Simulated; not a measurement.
# H_i (antibonding, by C) (+1) in a 128-atom cell of C (Fd-3m), part 2 of 2

How does the lattice of C (Fd-3m) respond to H_i (antibonding, by C) at charge +1, and which states lie at the filling edge? The model is a cell of 128 host atoms with 1 H put in.

Plane-wave PAW DFT, PBEsol; relaxation and single points of a defect supercell at fixed charge in a uniform background.

So far. Step 2 (Relaxation, PBEsol): Among the atoms that came to bonding distance: C86–H129 1.16 Å (from 1.57).

### 3. Levels and charges at this geometry

Level of this step: plane-wave PAW DFT, PBEsol; single point of a charged defect supercell on the structure relaxed with PBEsol.

Defect states can disperse in a cell of this size, so the energy is taken again at a 2×2×2 shifted mesh, on the relaxed structure. This run also reports how far each state near the gap is spread.

The sampling is now a 2×2×2 shifted mesh.

Input file qp1.point/input.yaml:

```yaml
crystal:
  checkpoint: "../qp1.relax.run"
  host: checkpoint
total_charge: 1
basis:
  ecutwfc: 420
  xc_grid: 2
hamiltonian:
  xc: pbesol
kpoints:
  mp_grid: { grid: [2, 2, 2], shift: [0.5, 0.5, 0.5] }
scf:
  occupations: { method: fermi_dirac, width: 0.01 }
  max_iter: 60
output:
  forces: true
  eigenvalues: true
  charged_corrections:
    epsilon: 5.87
    static_epsilon: 5.87
    defect_position: [0.634029, 0.455324, 0.455324]
  eigenstates: { localisation: true }
  populations: true
  band_densities: [{ bands: [v1, v1] }, { bands: [c1, c1] }]
  write_density: true
  write_potential: true
  volumetric_format: npy
checkpoint:
  read: "../qp1.relax.run"
  write: "../qp1.point.run"
  compress: false
  write_wavefunctions: false
  write_every: 100000
```

Run with:

```sh
$ dft run input.yaml --threads 8 --pin off --max-ram 22609MiB --backend cpu --events-out ev --progress --plain --runs-dir out
```

Numbers of over 12 decimals in the logs are rounded to 6 here.

Output:

```text
[...]
crystal.checkpoint: the structure is that of <dir>, a `relax` run, at its step 14: its result, under pbesol at a charge of 1 e; 129 atoms read, 0 with a starting moment; crystal.structure_sha256 for this input is
[...]
Crystal: 129 atoms, lattice volume = 718.125 Å³
Basis set: ecut = 420 eV, 14163 PW (Γ), exchange–correlation on 144×144×144 points (8 copies of the dense FFT grid, shifted against one another)
Bands: 385, of which v1, the nominal top of the filled ones, is band 256 counted from 1 (255 counted from 0)
Symmetry: 1 space group operations
[...]
k-points: 4 of 8 (time reversal used)
[...]
iter 1 solved again at ethr=4.67e-6 eV; its pass at ethr=3.10e-3 eV (dr2=2.39e-2 eV) is discarded
[...]
SCF iter   6: F=-31599.154143 eV  HF=-31599.154143 eV  |F-HF|=4.00e-11  |Δ(HF+E_count)|=   2.74e-8  Δρ=1.15e-6  dr2=5.51e-9  ethr=1.95e-11  ⟨swp⟩=14.5  Hψ=9812  notcnv=0
SCF 1 converged in 6 iterations: F = -31599.154143 eV  dr2 = 5.51e-9
[...]
SCF converged after 6 iterations
Free energy (F): -31599.154143 eV
[...]
Internal energy: -31599.154143 eV  (E = F + TS)
E sigma→0 (E₀):  -31599.154143 eV
Fermi energy:    14.543103 eV
[...]
--- Forces (eV/Å), atoms counted from 1 ---
  atom   1  C      0.03745501     0.03273312     0.03246485
  atom   2  C     -0.03771699    -0.03271125    -0.03210263
  [... 75 atoms left out ...]
  atom  78  C     -0.03926400     0.00578093    -0.04429940
  [... 5 atoms left out ...]
  atom  84  C     -0.05213810    -0.04746675    -0.00269566
  atom  85  C      0.05891402     0.04737126     0.05529445
  atom  86  C     -0.04883498    -0.05617287    -0.05028420
  [... 21 atoms left out ...]
  atom 108  C     -0.04535227    -0.03159772    -0.02401171
  atom 109  C      0.03594504     0.03308407     0.03610632
  atom 110  C     -0.04086325    -0.02889381    -0.03463134
  [... 4 atoms left out ...]
  atom 115  C      0.03393850     0.03684887     0.02955443
  [... 1 atom left out ...]
  atom 117  C      0.00178536     0.03405559     0.04350736
  [... 11 atoms left out ...]
  atom 129  H     -0.00973888     0.00869497    -0.00155995
  max |Σ_I F_I| component: 6.17e-6 eV/Å
--- Charged-cell corrections in eV (Makov–Payne, q = +1.000 e, ε = 5.870) ---
[...]
E_corr1          = +0.395600  (monopole, q²α_M/2εL)
[...]
--- Band table (eV) ---
[...]
[... further k-points left out ...]
--- Löwdin populations: 129 sites ---
  site symbol       q [e]
     0      C      3.9821
     1      C      3.9821
  [... 75 atoms left out ...]
    77      C      3.9816
  [... 5 atoms left out ...]
    83      C      3.9866
    84      C      3.9444
    85      C      3.9442
  [... 21 atoms left out ...]
   107      C      3.9842
   108      C      3.9965
   109      C      3.9964
  [... 4 atoms left out ...]
   114      C      3.9899
  [... 1 atom left out ...]
   116      C      3.9816
  [... 11 atoms left out ...]
   128      H      0.6819
  spilling = 0.003269 (of n_electrons = 512.000000)
--- Band densities, each state counted as filled ---
  window                                       electrons  max residual (eV)  cut levels
  bands: [v1, v1]                               2.000000             2.6e-9           0
  bands: [c1, c1]                               2.000000             1.1e-4           0
```

Elapsed: 89 s, on 8 threads of Arm Neoverse V2, shared host; peak memory 5.2 GiB.

Under PBEsol at a 2×2×2 shifted mesh the largest force component on this structure is 0.06 eV/Å.

From eigenstates.tsv, first k-point; energies on the run's zero. The participation number counts the atoms that a state is spread over, of 129; bands count from 0.

```csv
spin,band,energy (eV),occupation,participation,largest share on,share
both,250,12.021,2.00,107.5,C5,0.02
both,251,12.265,2.00,124.1,C7,0.01
both,252,12.269,2.00,124.1,C34,0.01
both,253,12.795,2.00,125.6,C1,0.01
both,254,13.292,2.00,124.6,C3,0.01
both,255,13.299,2.00,124.7,C33,0.01
both,256,15.783,0.00,6.4,C85,0.27
both,257,17.857,0.00,78.0,H129,0.04
both,258,17.959,0.00,95.8,H129,0.03
both,259,17.995,0.00,108.0,C78,0.02
both,260,18.051,0.00,122.5,C78,0.01
```

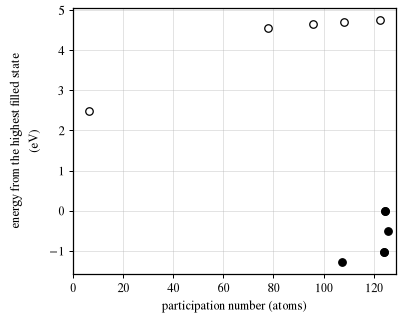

States next to the filling edge at the first k-point: energy against spread. Filled marks are occupied, open marks empty.

Under PBEsol at the first k-point of a 2×2×2 shifted mesh, the highest filled state is spread over 125 of 129 atoms, and the lowest empty one, 2.48 eV above it, is spread over 6 of 129 atoms.

Valence electrons by atom (Löwdin), nearest atoms first, with the excess over far atoms of the same element, which can also hold differences between inequivalent host sites (the log counts sites from 0):

```csv
atom,distance from the centre (Å),electrons,excess
H129,0.70,0.682,-
C85,1.19,3.944,-0.037
C84,1.60,3.987,0.005
C78,1.62,3.982,0.000
C86,1.73,3.944,-0.038
C115,1.74,3.990,0.008
C109,1.74,3.996,0.015
C117,1.81,3.982,0.000
```

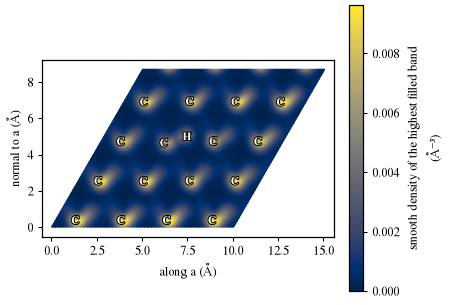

Smooth density of the highest filled band in the ac plane at fractional y = 0.455, through the centre, with atoms of C and H within 0.45 Å of it.

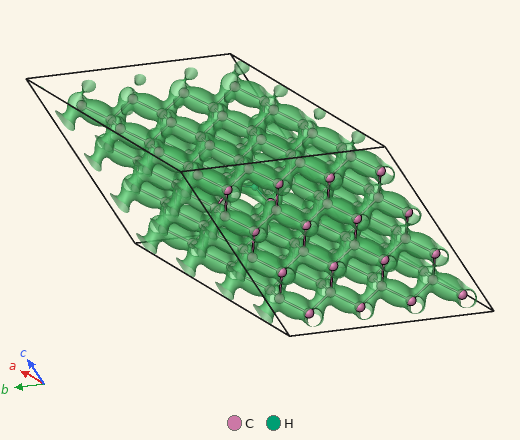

Surface of smooth density of the highest filled band = 0.004 Å⁻³, which holds about 70 % of the integral of its size.

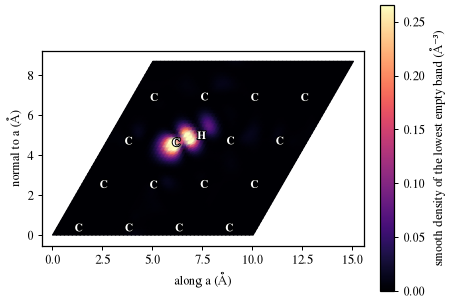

Smooth density of the lowest empty band in the ac plane at fractional y = 0.455, through the centre, with atoms of C and H within 0.45 Å of it.

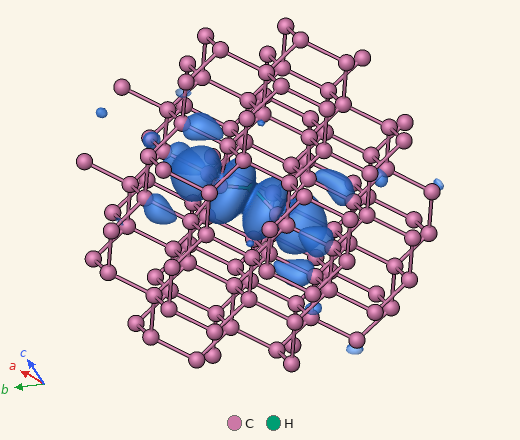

Surface of smooth density of the lowest empty band = 0.02 Å⁻³, which holds about 70 % of the integral of its size. Atoms within 5.5 Å of the centre are drawn.

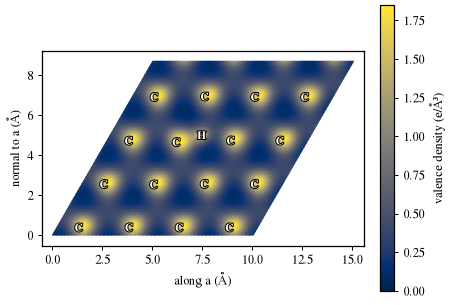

Valence density in the ac plane at fractional y = 0.455, through the centre, with atoms of C and H within 0.45 Å of it. It is the smooth field of the valence electrons, not physical close to the nuclei.

### 4. Results

| Quantity | Value |
| --- | --- |
| charge | +1 |
| total moment | none, the run has no spin polarisation |
| energy gained in the first finished relaxation of this state as set up | 7.90 eV, from the start as set up |
| largest displacement from the places given at the start | 0.71 Å |
| neighbours of H129 | C 1.16, C 1.16, C 1.68, C 1.68, C 2.05, C 2.05, C 2.07, C 2.07 Å |
| correction by place-levels, image charge and alignment (PBEsol) | 0.41 eV |
| highest filled state at the first k-point | spread over 125 of 129 atoms |
| lowest empty state at the first k-point | 2.48 eV above it, spread over 6 of 129 atoms |

What this shows: At charge +1 the cell relaxes by 7.90 eV from its start (a figure that depends in part on that start) in its first finished relaxation; after the last one (PBEsol) atoms stand up to 0.71 Å from the places given at the start; at the first k-point the highest filled state is spread over 125 of 129 atoms and the lowest empty one lies 2.48 eV above it. place-levels (PBEsol) holds charge +1 at 0 μB, and puts (+1/0) at 2.09 eV above the valence top, with a gap of 4.02 eV. The energy fell by 7.903 eV from the randomly displaced start; against the sites as typed, H129 ends farthest off, by 0.71 Å, once the mean shift is taken out. H129 ends 0.70 Å from where it was put, so the defect's name tells the start alone. Against a neutral run at the same places, place-levels reads the difference in charge as narrow (0.73 Å where it is widest against the cell, wide from 1.42 Å); the carrier so read can be that of either run. What this leaves open: PBEsol makes the gap too small and tends to spread out bound carriers.

[Logs are printed without paths, hosts, clocks, repeated set-up lines and the standing remarks that a program may print on its own settings, such as how far it seeks lower states.]

[Hosts, paths, dates, database ids (printed as entryN), source tags and the programs' standing remarks are cut or masked in the printed files.]

[A defect's name tells the site on which it was built; relaxed atoms can leave that site.]

[For some hosts the program warned that the k-mesh of the response run may be too coarse for force constants and the static dielectric constant; such warnings are not shown here.]
